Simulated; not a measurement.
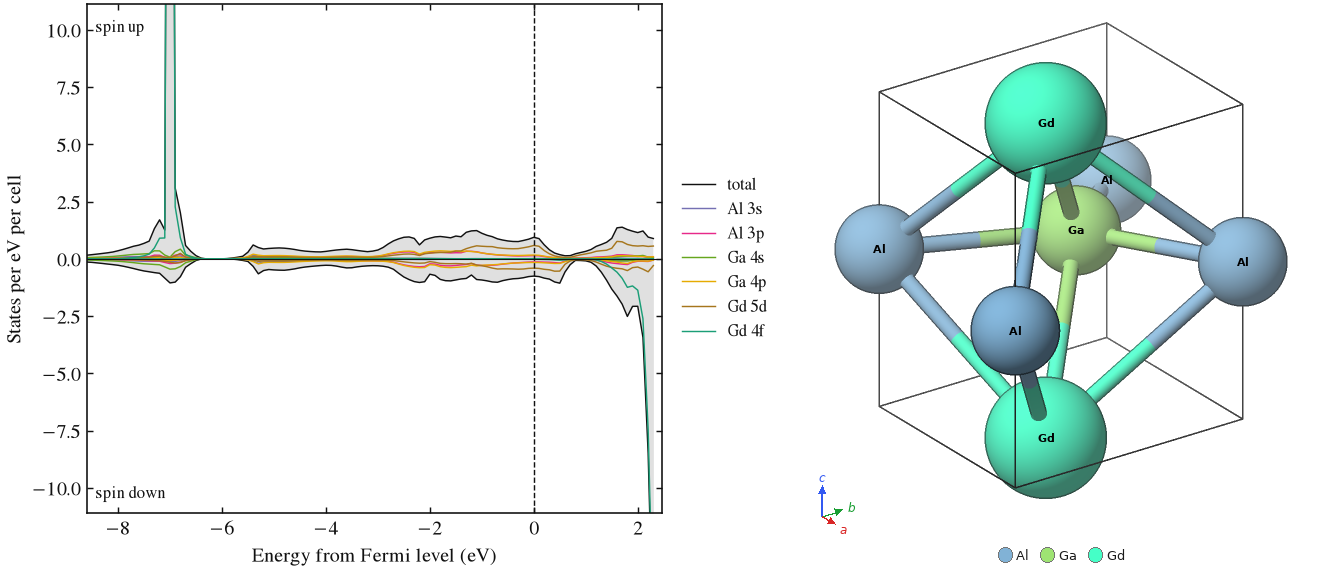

Describe the figure.

Density of states of GdAlGa, space group P-6m2, 3 atoms in the cell, GdAlGa type, beside the structure. Computed with an electronic-structure code: DFT PBE+U by linear response, scalar-relativistic, plane waves, PAW, spin-polarised, 6×6×6 k mesh. Energies are counted from the Fermi level. The partial curves are projected on Löwdin-orthogonalised atomic shells. Spin-down states are drawn negative.

It is a metal. The density of states at the Fermi level is about 1.6 per eV and cell (mean within 0.25 eV), or 0.54 per atom. By projected weight, the states within 0.3 eV of the Fermi level are Gd 5d (60 %), Ga 4p (20 %) and Al 3p (15 %). At the Fermi level spin up gives about 0.82 and spin down about 0.79 states per eV, a polarisation (up − down)/(up + down) of about 0.0. The two spin channels differ: the cell has a net moment of 7.2 μB, with spin up in the majority.

Spin-orbit coupling is left out, which matters for Gd.

Run time: the run behind this (3 atoms in its input) needed 2.1 min of wall time on 4 threads of AMD EPYC 7R43 (Zen 3), with a peak memory of 0.78 GiB. The host was shared, so the time is rough. The program was a development build.
